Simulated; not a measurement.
# Run report: Si₄C₅, geometry relaxation (part 1 of 3)

- system: Si₄C₅ (slab, 9 atoms in the cell)
- method: DFT PBE, scalar-relativistic, plane waves, PAW, PAW set soft_1, spin-polarised

The structure derives from an entry of the Crystallography Open Database. The input holds or restrains some coordinates. Figures and captions count atoms from 1; the log counts them from 0 in places.

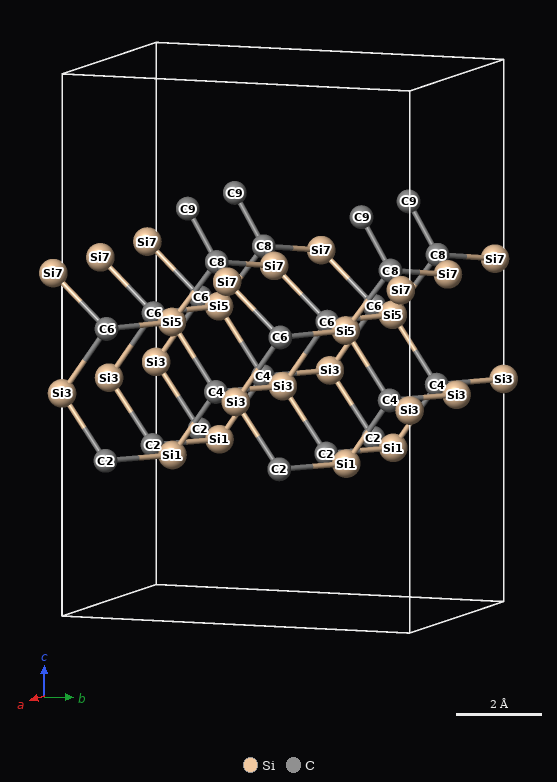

The structure as given in the input (ball-and-stick view of the 2 × 2 repeat of the cell, with the vacuum cut short, seen slightly off an axis; atoms are numbered from 1 in the order of the input).

Input
```yaml
crystal:
  lattice:
    - [3.0967389898, 0.0, 0.0]
    - [0.0, 4.3794502785, 0.0]
    - [0.0, 0.0, 20.1332077354]
  atoms:
    - { symbol: Si, position: [0.5, 0.5, 0.1986767361] }
    - { symbol: C, position: [0.0, 0.25, 0.1986767361] }
    - { symbol: Si, position: [0.0, 0.0, 0.2755829855] }
    - { symbol: C, position: [0.5, 0.75, 0.2755829855] }
    - { symbol: Si, position: [0.5, 0.4971399429, 0.3554907314] }
    - { symbol: C, position: [0.0, 0.2559422922, 0.3541649494] }
    - { symbol: Si, position: [0.0, 0.9498901297, 0.4168952609] }
    - { symbol: C, position: [0.5, 0.7547377184, 0.4288043837] }
    - { symbol: C, position: [0.5, 1.5880710517, 0.4900107596], spin: 2.0 }
basis:
  ecutwfc: 420
kpoints:
  mp_grid: { grid: [9, 6, 1] }
hamiltonian:
  xc: pbe
  pseudopotentials: { kind: paw, paw: { folder: soft_1 } }
scf:
  occupations: { method: gaussian, width: 0.05 }
output:
  forces: true
  eigenvalues: true
  populations: true
magnetization:
  spin_polarized: true
relax:
  adjacent_minimum: "off"
  f_tol: 0.025
  max_steps: 16
  constraints: [{ sites: [0, 1, 2, 3, 4, 5, 6, 7] }, { sites: [8], fix: xy }]
efield:
  axis: 3
  dipole_correction: true
  ramp_width: 0.04
```

Run on 2 threads of Arm Neoverse V1, 112 GiB of memory available, shared host.

Launch command:
```bash
dft run input.yaml --threads 2 --pin off --max-ram 6144MiB --backend cpu --events-out ev --progress --plain --runs-dir out
```

Log
```
Engine: dft, aarch64-unknown-linux-gnu
Pseudopotentials: kind: paw
Pseudopotential: Si, paw, valence charge 4, recommended cutoff 420 eV (normal), [file]
Pseudopotential: C, paw, valence charge 4, recommended cutoff 420 eV (normal), [file]
Functional definition: PBE
  parameter kappa = 0.804
  parameter beta = 0.06672455060314922
  exchange = pbe_x(kappa = kappa, mu = beta*pi^2/3)
  correlation = pbe_c(beta = beta)
Crystal: 9 atoms, lattice volume = 273.047 Å³
Basis set: ecut = 420 eV, 5299 PW (Γ), exchange–correlation on 48×60×270 points (8 copies of the dense FFT grid, shifted against one another)
Bands: 28, of which v1, the nominal top of the filled ones, is band 18 counted from 1 (17 counted from 0)
Symmetry: 2 space group operations
k-points: 20 of 54 (time reversal used)
Non-local potential: Si, projectors of the file, l = 0: 2, l = 1: 2, l = 2: 1
Non-local potential: C, projectors of the file, l = 0: 2, l = 1: 2, l = 2: 1
PAW form: soft (Blöchl's): semilocal exchange-correlation on the pseudo side does not see the compensation charge
PAW one-centre angular grid: Si, 110 points (default); XC on 64 Gauss nodes
PAW one-centre angular grid: C, 110 points (default); XC on 64 Gauss nodes
Initial density: superposition of atomic densities (neutral atoms: chi_scale 0, normalization atom)
Starting moments: Σ|m| = 2 μB on 1 of 9 sites
Initial wavefunctions: pseudopotential atomic-orbital guess
Functional: x = pbe(κ = 0.804, μ = 0.2195149727645171), c = pbe(β = 0.06672455060314922)
SCF iter   1: F=—  HF=-3797.740637 eV  |F-HF|=—  |Δ(HF+E_count)|=         —  Δρ=4.65e-2 (↑4.24e-2 ↓4.65e-2)  dr2=2.96e1  dr2_m=2.41e-1  M=1.324 μB ∫|m|=1.432 μB  β_m=0.30  ethr=3.10e-3  p=-0.000 e·Å  D=-6.77e-9 V/Å  ΔV_dip=0.00 eV  dr2_dipole=2.73e-1  V_vac-E_F(+/−)=6.96/6.96 eV  ⟨swp⟩=10.2  Hψ=8367  notcnv=0  defer=27
efield: sawtooth ramp at fractional position 0.8243 (placed from the atoms, in the widest stretch of the axis that holds none; the zero of the levels goes with the place), width 0.0400; the density the first Hamiltonian is built on has a dipole p = -0.000 e·Å; the dipole correction subtracts the counter field D = -6.77e-9 V/Å, which shifts the + side's vacuum level by +0.00 eV against the − side's; the planar-averaged density in the ramp window peaks in size at 7.7e-8 e/Å³
preconditioner: auto → LDOS  [metal: Δε(μ)=0.020 eV  Ē_g=11.726 eV  σ=0.050 eV  W_gap=0.22  n_scr=30 (ndim 8)  ℏωp=13.5 eV  f_vac=0.535  D(μ)=1.52/eV (n_scr^D=6)]
spin=Collinear: LDOS preconditioning applied to the charge; magnetization (m = ρ↑ − ρ↓) channel mixes plain (no charge-response kernel on spin).
SCF iter   2: F=—  HF=-3791.099665 eV  |F-HF|=—  |Δ(HF+E_count)|=    6.64e0  Δρ=2.38e-2 (↑2.04e-2 ↓2.38e-2)  dr2=7.44e0  dr2_m=2.03e-1  M=1.149 μB ∫|m|=1.243 μB  β_m=0.30  ethr=3.10e-3  p=-0.131 e·Å  D=-8.66e-2 V/Å  ΔV_dip=1.74 eV  dr2_dipole=5.89e-1  V_vac-E_F(+/−)=6.89/5.14 eV  ⟨swp⟩=4.8  Hψ=3140  notcnv=0  defer=198  κ⁻¹=1.0e0(r=1)
SCF iter   3: F=—  HF=-3789.796665 eV  |F-HF|=—  |Δ(HF+E_count)|=    1.30e0  Δρ=1.31e-2 (↑1.24e-2 ↓1.31e-2)  dr2=2.37e0  dr2_m=1.71e-1  M=0.962 μB ∫|m|=1.067 μB  β_m=0.30  ethr=3.10e-3  p=-0.145 e·Å  D=-9.64e-2 V/Å  ΔV_dip=1.94 eV  dr2_dipole=6.49e-1  V_vac-E_F(+/−)=6.70/4.76 eV  ⟨swp⟩=3.1  Hψ=2277  notcnv=0  defer=193  κ⁻¹=5.4e-2(r=2)
SCF iter   4: F=—  HF=-3789.658693 eV  |F-HF|=—  |Δ(HF+E_count)|=   1.38e-1  Δρ=7.66e-3 (↑7.16e-3 ↓7.66e-3)  dr2=7.09e-1  dr2_m=9.85e-2  M=0.838 μB ∫|m|=0.992 μB  β_m=0.30  ethr=3.10e-3  p=-0.089 e·Å  D=-5.89e-2 V/Å  ΔV_dip=1.19 eV  dr2_dipole=2.40e-1  V_vac-E_F(+/−)=6.40/5.22 eV  ⟨swp⟩=3.6  Hψ=2137  notcnv=0  defer=179  κ⁻¹=2.6e-3(r=3)
SCF iter   5: F=—  HF=-3789.657724 eV  |F-HF|=—  |Δ(HF+E_count)|=   9.69e-4  Δρ=6.40e-3 (↑6.40e-3 ↓6.00e-3)  dr2=8.03e-2  dr2_m=7.51e-2  M=0.855 μB ∫|m|=0.996 μB  β_m=0.30  ethr=1.97e-3  p=-0.122 e·Å  D=-8.07e-2 V/Å  ΔV_dip=1.62 eV  dr2_dipole=8.05e-5  V_vac-E_F(+/−)=6.46/4.84 eV  ⟨swp⟩=1.9  Hψ=1248  notcnv=0  defer=181  κ⁻¹=1.4e-3(r=4)
SCF iter   6: F=—  HF=-3789.693976 eV  |F-HF|=—  |Δ(HF+E_count)|=   3.63e-2  Δρ=5.29e-3 (↑5.29e-3 ↓4.45e-3)  dr2=5.60e-2  dr2_m=5.59e-2  M=0.822 μB ∫|m|=0.957 μB  β_m=0.30  ethr=2.23e-4  p=-0.125 e·Å  D=-8.28e-2 V/Å  ΔV_dip=1.67 eV  dr2_dipole=2.41e-2  V_vac-E_F(+/−)=6.47/4.81 eV  ⟨swp⟩=3.7  Hψ=1947  notcnv=0  defer=181  κ⁻¹=5.6e-4(r=5)
SCF iter   7: F=—  HF=-3789.723325 eV  |F-HF|=—  |Δ(HF+E_count)|=   2.93e-2  Δρ=4.87e-3 (↑4.87e-3 ↓3.82e-3)  dr2=3.10e-2  dr2_m=4.56e-2  M=0.728 μB ∫|m|=0.875 μB  β_m=0.30  ethr=1.56e-4  p=-0.120 e·Å  D=-7.96e-2 V/Å  ΔV_dip=1.60 eV  dr2_dipole=1.17e-2  V_vac-E_F(+/−)=6.45/4.85 eV  ⟨swp⟩=1.4  Hψ=1073  notcnv=0  defer=182  κ⁻¹=4.8e-5(r=6)
SCF iter   8: F=—  HF=-3789.748969 eV  |F-HF|=—  |Δ(HF+E_count)|=   2.56e-2  Δρ=5.07e-3 (↑5.07e-3 ↓3.26e-3)  dr2=8.99e-2  dr2_m=3.98e-2  M=0.661 μB ∫|m|=0.814 μB  β_m=0.30  ethr=8.60e-5  p=-0.121 e·Å  D=-8.01e-2 V/Å  ΔV_dip=1.61 eV  dr2_dipole=3.76e-2  V_vac-E_F(+/−)=6.44/4.83 eV  ⟨swp⟩=1.3  Hψ=1115  notcnv=0  defer=181  κ⁻¹=2.9e-5(r=7)
SCF iter   9: F=—  HF=-3789.768063 eV  |F-HF|=—  |Δ(HF+E_count)|=   1.91e-2  Δρ=4.45e-3 (↑4.45e-3 ↓2.63e-3)  dr2=8.82e-2  dr2_m=2.91e-2  M=0.637 μB ∫|m|=0.777 μB  β_m=1.20  ethr=8.60e-5  p=-0.116 e·Å  D=-7.71e-2 V/Å  ΔV_dip=1.55 eV  dr2_dipole=3.83e-2  V_vac-E_F(+/−)=6.41/4.86 eV  ⟨swp⟩=1.6  Hψ=1077  notcnv=0  defer=182
Mixer restart at iter 9: flushing history
spin-set hold released at iteration 9 (site moments contracting): the magnetisation degrees of freedom join the quasi-Newton model from the next iteration; the mixer history was flushed
SCF iter  10: F=—  HF=-3789.813656 eV  |F-HF|=—  |Δ(HF+E_count)|=   4.56e-2  Δρ=3.48e-3 (↑3.48e-3 ↓1.03e-3)  dr2=2.91e-1  dr2_m=6.48e-3  M=0.620 μB ∫|m|=0.702 μB  β_m=0.44  ethr=8.60e-5  p=-0.114 e·Å  D=-7.58e-2 V/Å  ΔV_dip=1.53 eV  dr2_dipole=1.35e-1  V_vac-E_F(+/−)=6.35/4.83 eV  ⟨swp⟩=2.8  Hψ=1995  notcnv=0  defer=182  recentre
density mixer auto → msr1: a metal under ldos (density of states about μ 0.92 of a free-electron gas's, 30 screened modes)
SCF iter  11: F=—  HF=-3789.773721 eV  |F-HF|=—  |Δ(HF+E_count)|=   3.99e-2  Δρ=3.80e-3 (↑3.80e-3 ↓2.38e-3)  dr2=5.46e-2  dr2_m=2.26e-2  M=0.632 μB ∫|m|=0.765 μB  β_m=0.72  ethr=8.60e-5  p=-0.113 e·Å  D=-7.49e-2 V/Å  ΔV_dip=1.51 eV  dr2_dipole=2.41e-2  V_vac-E_F(+/−)=6.39/4.88 eV  ⟨swp⟩=2.6  Hψ=2224  notcnv=0  defer=185
SCF iter  12: F=—  HF=-3789.807645 eV  |F-HF|=—  |Δ(HF+E_count)|=   3.39e-2  Δρ=1.67e-3 (↑1.67e-3 ↓7.41e-4)  dr2=2.97e-2  dr2_m=2.91e-3  M=0.558 μB ∫|m|=0.644 μB  β_m=0.71  ethr=8.60e-5  p=-0.100 e·Å  D=-6.64e-2 V/Å  ΔV_dip=1.34 eV  dr2_dipole=1.26e-2  V_vac-E_F(+/−)=6.29/4.95 eV  ⟨swp⟩=2.7  Hψ=2027  notcnv=0  defer=190
SCF iter  13: F=—  HF=-3789.812089 eV  |F-HF|=—  |Δ(HF+E_count)|=   4.44e-3  Δρ=7.90e-4 (↑7.72e-4 ↓7.90e-4)  dr2=1.52e-3  dr2_m=1.46e-3  M=0.456 μB ∫|m|=0.562 μB  β_m=0.81  ethr=8.24e-5  p=-0.093 e·Å  D=-6.15e-2 V/Å  ΔV_dip=1.24 eV  dr2_dipole=6.39e-4  V_vac-E_F(+/−)=6.26/5.02 eV  ⟨swp⟩=2.0  Hψ=1634  notcnv=0  defer=190
SCF iter  14: F=—  HF=-3789.817898 eV  |F-HF|=—  |Δ(HF+E_count)|=   5.81e-3  Δρ=6.58e-4 (↑6.58e-4 ↓6.58e-4)  dr2=1.48e-2  dr2_m=8.28e-4  M=0.345 μB ∫|m|=0.484 μB  β_m=0.81  ethr=4.23e-6  p=-0.091 e·Å  D=-6.05e-2 V/Å  ΔV_dip=1.22 eV  dr2_dipole=7.15e-3  V_vac-E_F(+/−)=6.27/5.06 eV  ⟨swp⟩=3.4  Hψ=2406  notcnv=0  defer=191
SCF iter  15: F=—  HF=-3789.819072 eV  |F-HF|=—  |Δ(HF+E_count)|=   1.17e-3  Δρ=4.62e-4 (↑4.62e-4 ↓2.33e-4)  dr2=6.82e-3  dr2_m=2.21e-4  M=0.328 μB ∫|m|=0.460 μB  β_m=0.91  ethr=4.23e-6  p=-0.095 e·Å  D=-6.31e-2 V/Å  ΔV_dip=1.27 eV  dr2_dipole=3.17e-3  V_vac-E_F(+/−)=6.31/5.04 eV  ⟨swp⟩=2.0  Hψ=1713  notcnv=0  defer=191
SCF iter  16: F=—  HF=-3789.819145 eV  |F-HF|=—  |Δ(HF+E_count)|=   7.31e-5  Δρ=2.14e-4 (↑2.14e-4 ↓9.11e-5)  dr2=2.86e-4  dr2_m=3.16e-5  M=0.343 μB ∫|m|=0.461 μB  β_m=0.95  ethr=4.23e-6  p=-0.099 e·Å  D=-6.54e-2 V/Å  ΔV_dip=1.32 eV  dr2_dipole=4.15e-7  V_vac-E_F(+/−)=6.33/5.01 eV  ⟨swp⟩=2.4  Hψ=1525  notcnv=0  defer=191
SCF iter  17: F=—  HF=-3789.819231 eV  |F-HF|=—  |Δ(HF+E_count)|=   8.55e-5  Δρ=1.00e-4 (↑1.00e-4 ↓6.32e-5)  dr2=2.80e-4  dr2_m=7.38e-6  M=0.332 μB ∫|m|=0.452 μB  β_m=0.87  ethr=7.94e-7  p=-0.099 e·Å  D=-6.54e-2 V/Å  ΔV_dip=1.32 eV  dr2_dipole=1.14e-4  V_vac-E_F(+/−)=6.33/5.02 eV  ⟨swp⟩=2.1  Hψ=1661  notcnv=0  defer=191
SCF iter  18: F=—  HF=-3789.819231 eV  |F-HF|=—  |Δ(HF+E_count)|=   5.88e-7  Δρ=3.92e-5 (↑3.92e-5 ↓3.09e-5)  dr2=5.56e-5  dr2_m=1.66e-6  M=0.334 μB ∫|m|=0.452 μB  β_m=0.89  ethr=7.78e-7  p=-0.099 e·Å  D=-6.56e-2 V/Å  ΔV_dip=1.32 eV  dr2_dipole=2.48e-5  V_vac-E_F(+/−)=6.34/5.01 eV  ⟨swp⟩=1.0  Hψ=931  notcnv=0  defer=191
SCF iter  19: F=—  HF=-3789.819233 eV  |F-HF|=—  |Δ(HF+E_count)|=   1.35e-6  Δρ=1.18e-5 (↑1.18e-5 ↓1.17e-5)  dr2=3.37e-7  dr2_m=2.82e-7  M=0.335 μB ∫|m|=0.452 μB  β_m=0.86  ethr=4.34e-8  p=-0.099 e·Å  D=-6.59e-2 V/Å  ΔV_dip=1.33 eV  dr2_dipole=1.11e-8  V_vac-E_F(+/−)=6.34/5.01 eV  ⟨swp⟩=17.5  Hψ=8933  notcnv=0
SCF iter  20: F=—  HF=-3789.819233 eV  |F-HF|=—  |Δ(HF+E_count)|=   7.15e-7  Δρ=4.54e-6 (↑4.54e-6 ↓4.17e-6)  dr2=5.96e-8  dr2_m=4.06e-8  M=0.334 μB ∫|m|=0.451 μB  β_m=0.87  ethr=9.35e-10  p=-0.099 e·Å  D=-6.59e-2 V/Å  ΔV_dip=1.33 eV  dr2_dipole=6.89e-9  V_vac-E_F(+/−)=6.34/5.01 eV  ⟨swp⟩=6.3  Hψ=4330  notcnv=0
SCF iter  21: F=-3789.819233 eV  HF=-3789.819234 eV  |F-HF|=9.03e-8  |Δ(HF+E_count)|=   1.44e-7  Δρ=2.44e-6 (↑2.44e-6 ↓1.54e-6)  dr2=8.46e-8  dr2_m=6.56e-9  M=0.334 μB ∫|m|=0.451 μB  ethr=1.66e-10  p=-0.099 e·Å  D=-6.59e-2 V/Å  ΔV_dip=1.33 eV  dr2_dipole=3.18e-8  V_vac-E_F(+/−)=6.34/5.01 eV  ⟨swp⟩=5.0  Hψ=2733  notcnv=0
SCF 1 converged in 21 iterations: F = -3789.819233 eV  dr2 = 8.46e-8
  greatest PAW one-centre occupation: 0.740 electrons in one spin orbital (limit 2), on the C atom at site 8 (counted from 0), in its partial waves of l = 0
relax step   1: F+E_penalty+E_count = -3789.81923345 eV  Δ(F+E_penalty+E_count) = +0.000e0 eV  max|allowed force component| = 2.915e-1 eV/Å  Δτ_max = 0.0000 Å  (21 SCF iters, dr2 threshold 1.56e-5 eV, accepted)
Initial density: handed on by an earlier stage of this run
Starting moments: Σ|m| = 2 μB on 1 of 9 sites; this step starts from the density that it was given
Initial wavefunctions: those handed on with the density
iter 1 solved again at ethr=4.73e-6 eV; its pass at ethr=3.10e-3 eV (dr2=1.70e-3 eV) is discarded
```
